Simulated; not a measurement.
# N on the F site in LiNbF₆: how the atoms around it move

N on the F site in LiNbF₆, a crystal with space group R3̄: charge state −2, in a supercell of 64 atoms. The atoms were relaxed with PBEsol.

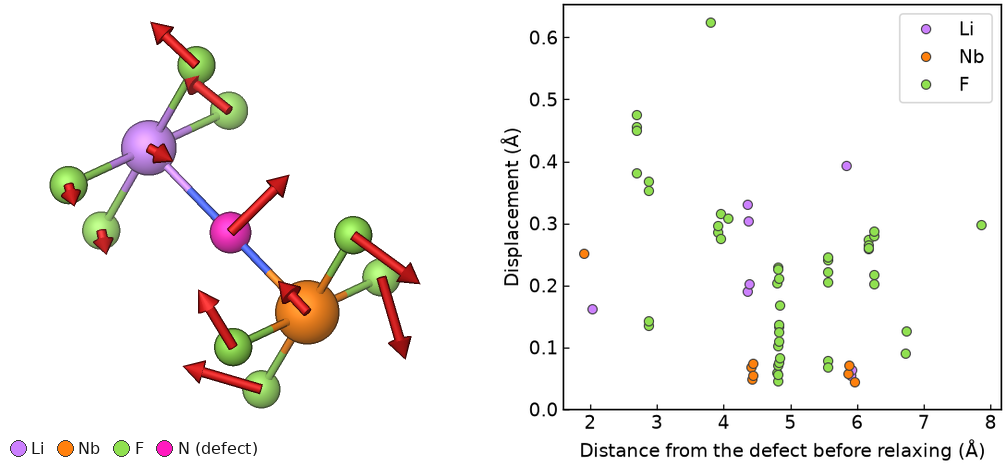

Left: the surroundings of the defect before relaxing, with arrows 3 times as long as the displacements. Right: how far each other atom moves.

The nearest neighbours of the N atom are one Nb and one Li. Their distance from it shrinks from 1.97 to 1.81 Å on average. N itself leaves the site's centre by 0.45 Å. The largest displacement of another atom is 0.62 Å; beyond 5.6 Å, half the shortest distance between a defect and its periodic image, no atom moves by more than 0.40 Å.

Cost of the run (relaxation of atoms, PBEsol, Li8Nb8NF47, 64 atoms, charge -2, k-mesh 1×1×1, cutoff 420 eV): 3.2 min of wall time on 4 threads of Arm Neoverse V2, shared host.
